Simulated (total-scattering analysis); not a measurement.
# Liquid Ag₂₈Cu₂₄Au₄₈: structure factor

1000 atoms of liquid Ag₂₈Cu₂₄Au₄₈ at 1440 K were simulated by classical molecular dynamics, EAM universal-3 functions (Foiles, Baskes and Daw, Phys. Rev. B 33, 7983 (1986)). The density is 13.01 g/cm³. All curves are averages over 8.0 ps. How it was made: 1000 atoms placed at random at 13.2 g/cm³, melted at 1830 K for 8 ps, cooled at 100 K/ps. Whether it lies above its melting point isn't tested.

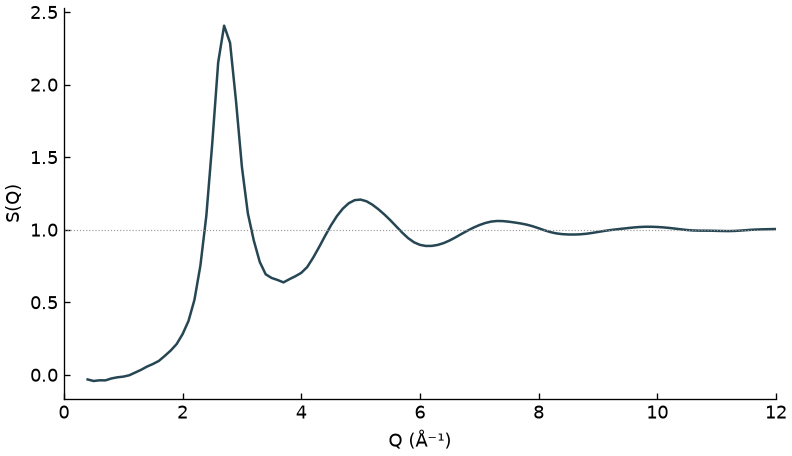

S(Q) has its highest peak at Q = 2.72 Å⁻¹, where it reaches about 2.4. The neutron curve nearly falls on the X-ray one that is drawn, although some pairs have other weights for each. The nearest neighbours lie 2.74 Å apart, so the product of peak position and distance is 7.5. For close-packed liquid metals it lies between 7.3 and 7.8. Another peak follows at 5.0 Å⁻¹.

Measured cost: 41 s on 1 thread of Arm Neoverse V1, shared host (LAMMPS, dynamics of 32233 steps in all, Cu237Ag281Au482, 1000 atoms).
